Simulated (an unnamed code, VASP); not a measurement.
# Cross-check of TaP between VASP and the unnamed code

One calculation is typed for both programs; each brings its own data sets and cutoff. How far apart do they land?

Method: plane waves, with VASP 6.6.1 beside it; zone-centre phonons at PBEsol, in the unnamed code.

## Step 1: Starting point

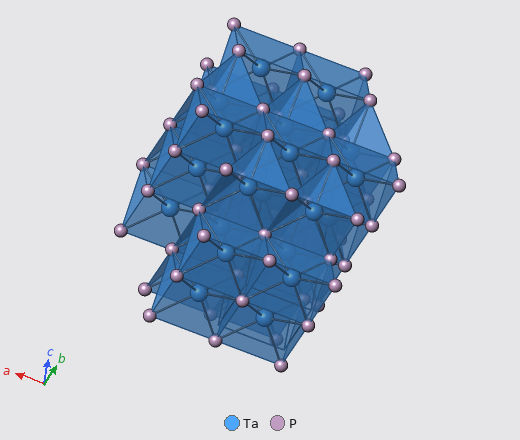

The starting structure, seen from a free direction (tantalum blue, phosphorus pink). 2×2×1 cells are drawn. This picture shows the conventional cell, with its axes. Some periodic images of atoms are drawn too.

Coordinates:

```
Ta P
1.0
    -1.65555    1.65555    5.64150
     1.65555   -1.65555    5.64150
     1.65555    1.65555   -5.64150
Ta P
2 2
Direct
  0.74937 0.74937 0.00000
  0.49937 0.99937 0.50000
  0.16663 0.16663 0.00000
  0.91663 0.41663 0.50000
```

## Step 2: VASP: zone-centre phonons, PBEsol

Second derivatives magnify differences that forces hide, and they need a tight electronic threshold.

Lines of VASP's logs that name or quote its potential files are left out.

Input file INCAR:

```
SYSTEM = TaP
PREC = Accurate
ENCUT = 450
EDIFF = 1E-08
NELM = 100
ISMEAR = 0
SIGMA = 0.05
LREAL = .FALSE.
ALGO = Normal
GGA = PS
NBANDS = 22
LASPH = .TRUE.
LORBIT = 11
LWAVE = .FALSE.
LCHARG = .FALSE.
KPAR = 8
IBRION = 8
ISIF = 2
```

Input file POSCAR:

```
TaP
1.0
   -1.6555521585      1.6555521585      5.6414966145
    1.6555521585     -1.6555521585      5.6414966145
    1.6555521585      1.6555521585     -5.6414966145
Ta P
2 2
Direct
    0.7493740882      0.7493740882      0.0000000000
    0.4993740882      0.9993740882      0.5000000000
    0.1666279018      0.1666279018      0.0000000000
    0.9166279018      0.4166279018      0.5000000000
```

Input file KPOINTS:

```
Automatic mesh
0
Gamma
14 14 14
0 0 0
```

The projector-augmented-wave data sets are Ta_pv and P (PBE family, release 64).

Started as:

```console
$ mpirun -np 8 vasp_std
```

Numbers of over 12 decimals in the logs are rounded to 6 here.

The program printed:

```text
[banner, memory and clock lines left out]
running    8 mpi-ranks, on    1 nodes
 distrk:  each k-point on    1 cores,    8 groups
 distr:  one band on    1 cores,    1 groups

 POSCAR found type information on POSCAR TaP
 POSCAR found :  2 types and       4 ions
|                                                                             |
|           W    W    AA    RRRRR   N    N  II  N    N   GGGG   !!!           |
|           W    W   A  A   R    R  NN   N  II  NN   N  G    G  !!!           |
|           W    W  A    A  R    R  N N  N  II  N N  N  G       !!!           |
|           W WW W  AAAAAA  RRRRR   N  N N  II  N  N N  G  GGG   !            |
|           WW  WW  A    A  R   R   N   NN  II  N   NN  G    G                |
|           W    W  A    A  R    R  N    N  II  N    N   GGGG   !!!           |
|                                                                             |
|     For optimal performance we recommend to set                             |
|       NCORE = 2 up to number-of-cores-per-socket                            |
|     NCORE specifies how many cores store one orbital (NPAR=cpu/NCORE).      |
|     This setting can greatly improve the performance of VASP for DFT.       |
|     The default, NCORE=1 might be grossly inefficient on modern             |
|     multi-core architectures or massively parallel machines. Do your        |
|     Unfortunately you need to use the default for GW and RPA                |
|     calculations (for HF NCORE is supported but not extensively tested      |
|     yet).                                                                   |
|                                                                             |

|                                                                             |
|               ----> ADVICE to this user running VASP <----                  |
|                                                                             |
|     You enforced a specific xc type in the INCAR file but a different       |
|     [... a line on the potential file left out ...]
|     I HOPE YOU KNOW WHAT YOU ARE DOING!                                     |
|                                                                             |

 LDA part: xc-table for (Slater+PW92), standard interpolation
 POSCAR, INCAR and KPOINTS ok, starting setup
 FFT: planning ... GRIDC
 FFT: planning ... GRID_SOFT
 FFT: planning ... GRID
 WAVECAR not read
 entering main loop
       N       E                     dE             d eps       ncg     rms          rms(c)
DAV:   1     0.218430071536E+03    0.21843E+03   -0.15680E+04 10752   0.128E+03
DAV:   2    -0.331745026192E+02   -0.25160E+03   -0.24174E+03 12418   0.357E+02
DAV:   3    -0.425772519369E+02   -0.94027E+01   -0.91723E+01 14030   0.624E+01
DAV:   4    -0.427303300056E+02   -0.15308E+00   -0.15258E+00 13186   0.798E+00
DAV:   5    -0.427338265709E+02   -0.34966E-02   -0.34940E-02 13920   0.106E+00    0.265E+01
DAV:   6    -0.408544573388E+02    0.18794E+01   -0.56369E+00 13270   0.149E+01    0.120E+01
DAV:   7    -0.407365647573E+02    0.11789E+00   -0.57146E-01 14972   0.488E+00    0.338E+00
DAV:   8    -0.407165623975E+02    0.20002E-01   -0.50075E-02 13124   0.111E+00    0.270E-01
DAV:   9    -0.407162123237E+02    0.35007E-03   -0.38119E-03 13506   0.328E-01    0.131E-01
DAV:  10    -0.407161790895E+02    0.33234E-04   -0.37652E-04 12948   0.167E-01    0.216E-02
DAV:  11    -0.407161740365E+02    0.50531E-05   -0.18412E-05 13574   0.329E-02    0.175E-02
DAV:  12    -0.407161718180E+02    0.22184E-05   -0.56472E-06 12994   0.186E-02    0.371E-03
DAV:  13    -0.407161718167E+02    0.12924E-08   -0.26311E-07 13534   0.379E-03    0.918E-04
DAV:  14    -0.407161717889E+02    0.27865E-07   -0.65837E-09  8974   0.667E-04    0.688E-04
DAV:  15    -0.407161718123E+02   -0.23445E-07   -0.51342E-09  9190   0.597E-04    0.854E-05
DAV:  16    -0.407161718122E+02    0.13915E-09   -0.14297E-09  8152   0.234E-04
   1 F= -.40716172E+02 E0= -.40715932E+02  d E =-.479863E-03
 Linear response reoptimize wavefunctions to high precision
DAV:   1    -0.407161718129E+02   -0.73078E-09   -0.30492E-10  8554   0.112E-04
DAV:   2    -0.407161718128E+02    0.54570E-10   -0.80192E-11  7630   0.478E-05
 Linear response DOF=           6
 Linear response progress:
  Degree of freedom:   1/  6
       N       E                     dE             d eps       ncg     rms          rms(c)
RMM:   1    -0.148962584544E+00   -0.14896E+00    0.12027E+01 32903   0.242E+01
RMM:   2    -0.180593912518E+00   -0.31631E-01   -0.39857E-02 51240   0.144E+00    0.120E-01
RMM:   3    -0.180451224465E+00    0.14269E-03   -0.49802E-03 60940   0.284E-01    0.666E-02
RMM:   4    -0.179990778810E+00    0.46045E-03   -0.43823E-04 65727   0.110E-01    0.189E-02
RMM:   5    -0.179878742627E+00    0.11204E-03   -0.49020E-05 68492   0.245E-02    0.899E-03
RMM:   6    -0.179801012908E+00    0.77730E-04   -0.11823E-05 64838   0.944E-03    0.756E-04
RMM:   7    -0.179800062926E+00    0.94998E-06   -0.39149E-06 68652   0.315E-03    0.418E-04
RMM:   8    -0.179800565817E+00   -0.50289E-06   -0.32708E-06 65772   0.139E-03    0.155E-04
RMM:   9    -0.179800758544E+00   -0.19273E-06   -0.15124E-06 70376   0.721E-04    0.772E-05
RMM:  10    -0.179801133346E+00   -0.37480E-06   -0.17699E-06 69030   0.400E-04    0.287E-05
[...]
Linear response progress:
  Degree of freedom:   3/  6
       N       E                     dE             d eps       ncg     rms          rms(c)
RMM:   1    -0.173133692335E+00   -0.17313E+00    0.13094E+01 19001   0.249E+01
RMM:   2    -0.207041368871E+00   -0.33908E-01   -0.47304E-02 29517   0.155E+00    0.147E-01
RMM:   3    -0.206631894235E+00    0.40947E-03   -0.63406E-03 35228   0.324E-01    0.844E-02
RMM:   4    -0.206307354778E+00    0.32454E-03   -0.70322E-04 38341   0.123E-01    0.506E-02
RMM:   5    -0.206025721678E+00    0.28163E-03   -0.19194E-04 37744   0.575E-02    0.219E-02
RMM:   6    -0.205964102830E+00    0.61619E-04   -0.31015E-05 38672   0.227E-02    0.132E-02
RMM:   7    -0.205880510162E+00    0.83593E-04   -0.16588E-05 40053   0.124E-02    0.257E-03
RMM:   8    -0.205877359434E+00    0.31507E-05   -0.12046E-05 35695   0.609E-03    0.864E-04
RMM:   9    -0.205873315320E+00    0.40441E-05   -0.51812E-06 38533   0.228E-03    0.289E-04
RMM:  10    -0.205872791006E+00    0.52431E-06   -0.34699E-06 40073   0.986E-04    0.151E-04
RMM:  11    -0.205873015775E+00   -0.22477E-06   -0.18936E-06 41421   0.451E-04    0.422E-05
RMM:  12    -0.205873142996E+00   -0.12722E-06   -0.14704E-06 38022   0.296E-04    0.271E-05
RMM:  13    -0.205873174210E+00   -0.31214E-07   -0.65673E-07 38549   0.167E-04    0.104E-05
RMM:  14    -0.205873239455E+00   -0.65245E-07   -0.55141E-07 41350   0.110E-04    0.404E-06
RMM:  15    -0.205873211970E+00    0.27485E-07   -0.18734E-07 38063   0.755E-05    0.340E-06
RMM:  16    -0.205873228751E+00   -0.16781E-07   -0.19070E-07 39116   0.545E-05    0.285E-06
RMM:  17    -0.205873195098E+00    0.33652E-07   -0.74722E-08 38237   0.453E-05    0.666E-06
RMM:  18    -0.205873247415E+00   -0.52316E-07   -0.68227E-08 36806   0.420E-05    0.136E-06
RMM:  19    -0.205873239808E+00    0.76065E-08   -0.63547E-09 39910   0.309E-05    0.204E-06
 first order change of Fermi-energy  -0.93505E-01
 force on displaced ion       1 direction 3 :   0.000  -0.000 -18.706
 Linear response progress:
  Degree of freedom:   4/  6
       N       E                     dE             d eps       ncg     rms          rms(c)
RMM:   1    -0.476740666667E-01   -0.47674E-01    0.31654E-02 74321   0.135E+00
RMM:   2    -0.463801311646E-01    0.12939E-02   -0.24383E-03 54999   0.256E-01    0.111E-01
RMM:   3    -0.465687943703E-01   -0.18866E-03   -0.39023E-04 55730   0.970E-02    0.595E-02
RMM:   4    -0.468745657141E-01   -0.30577E-03   -0.18069E-04 57640   0.596E-02    0.168E-02
RMM:   5    -0.468654418875E-01    0.91238E-05   -0.17372E-05 58631   0.216E-02    0.456E-03
RMM:   6    -0.468721230799E-01   -0.66812E-05   -0.16964E-06 58394   0.576E-03    0.310E-03
RMM:   7    -0.468696347873E-01    0.24883E-05   -0.19897E-07 59604   0.215E-03    0.433E-04
RMM:   8    -0.468717287789E-01   -0.20940E-05   -0.40980E-08 61431   0.754E-04    0.227E-04
RMM:   9    -0.468720690977E-01   -0.34032E-06    0.28469E-08 62412   0.267E-04    0.456E-05
RMM:  10    -0.468720925830E-01   -0.23485E-07    0.27516E-08 61897   0.800E-05    0.255E-05
RMM:  11    -0.468719753668E-01    0.11722E-06    0.75161E-09 62277   0.357E-05    0.982E-06
RMM:  12    -0.468719586466E-01    0.16720E-07   -0.19364E-08 64748   0.179E-05    0.281E-06
RMM:  13    -0.468719702607E-01   -0.11614E-07   -0.12802E-08 54884   0.104E-05    0.295E-06
RMM:  14    -0.468719676521E-01    0.26086E-08   -0.52419E-09 47347   0.863E-06    0.381E-07
 first order change of Fermi-energy  -0.63444E-03
 force on displaced ion       3 direction 1 : -11.157   0.000  -0.000
 Linear response progress:
  Degree of freedom:   5/  6
       N       E                     dE             d eps       ncg     rms          rms(c)
RMM:   1    -0.499336516534E-01   -0.49934E-01    0.38111E-02 73734   0.148E+00
RMM:   2    -0.490781480014E-01    0.85550E-03   -0.31414E-03 54709   0.299E-01    0.167E-01
RMM:   3    -0.492804841714E-01   -0.20234E-03   -0.85486E-04 55643   0.140E-01    0.827E-02
RMM:   4    -0.497800600838E-01   -0.49958E-03   -0.40749E-04 59748   0.881E-02    0.239E-02
RMM:   5    -0.497582014877E-01    0.21859E-04   -0.36195E-05 59085   0.316E-02    0.606E-03
RMM:   6    -0.497869441856E-01   -0.28743E-04   -0.47833E-06 57605   0.102E-02    0.415E-03
RMM:   7    -0.497830186820E-01    0.39255E-05   -0.28748E-07 61026   0.363E-03    0.789E-04
RMM:   8    -0.497824084344E-01    0.61025E-06   -0.95924E-08 58891   0.102E-03    0.444E-04
RMM:   9    -0.497838845227E-01   -0.14761E-05    0.92882E-09 61857   0.403E-04    0.699E-05
RMM:  10    -0.497835933892E-01    0.29113E-06    0.21402E-08 63788   0.108E-04    0.451E-05
RMM:  11    -0.497833871906E-01    0.20620E-06   -0.15874E-08 61331   0.444E-05    0.770E-06
RMM:  12    -0.497834118707E-01   -0.24680E-07   -0.19356E-08 62438   0.187E-05    0.457E-06
RMM:  13    -0.497834494869E-01   -0.37616E-07   -0.21179E-09 63188   0.128E-05    0.694E-06
RMM:  14    -0.497834352721E-01    0.14215E-07    0.44578E-09 59771   0.927E-06    0.605E-07
RMM:  15    -0.497834320963E-01    0.31758E-08   -0.40455E-09 43388   0.755E-06    0.604E-07
 first order change of Fermi-energy  -0.82900E-03
 force on displaced ion       3 direction 2 :   0.000 -14.713   0.000
 Linear response progress:
  Degree of freedom:   6/  6
       N       E                     dE             d eps       ncg     rms          rms(c)
RMM:   1    -0.632191987796E-01   -0.63219E-01    0.56891E-02 44718   0.147E+00
RMM:   2    -0.607868048352E-01    0.24324E-02   -0.34227E-03 31345   0.324E-01    0.246E-01
RMM:   3    -0.607671458918E-01    0.19659E-04   -0.13796E-03 33566   0.176E-01    0.178E-01
RMM:   4    -0.607541145066E-01    0.13031E-04   -0.22178E-04 32319   0.749E-02    0.108E-01
RMM:   5    -0.609251248159E-01   -0.17101E-03   -0.54080E-05 33873   0.372E-02    0.817E-03
RMM:   6    -0.609054322406E-01    0.19693E-04   -0.64644E-06 32596   0.113E-02    0.465E-03
RMM:   7    -0.608926902060E-01    0.12742E-04   -0.71058E-07 35720   0.437E-03    0.151E-03
RMM:   8    -0.608948379441E-01   -0.21477E-05   -0.52528E-08 34145   0.132E-03    0.664E-04
RMM:   9    -0.608945657463E-01    0.27220E-06    0.11336E-07 36249   0.448E-04    0.119E-04
RMM:  10    -0.608947942397E-01   -0.22849E-06    0.16259E-08 35043   0.150E-04    0.512E-05
RMM:  11    -0.608947991754E-01   -0.49358E-08    0.48560E-08 36925   0.557E-05    0.105E-05
 first order change of Fermi-energy   0.93689E-01
 force on displaced ion       3 direction 3 :   0.000   0.000 -16.317
 Linear response finished
```

(Part 1 of 2 ends here.)

[Lines on the potential files, build, host, timing and source positions are cut from VASP's logs without a mark.]

[Logs are printed without paths, hosts, clocks, repeated set-up lines and the standing remarks that a program may print on its own settings, such as how far it seeks lower states.]

[Hosts, paths, dates, database ids (printed as entryN), source tags and the programs' standing remarks are cut or masked in the printed files.]
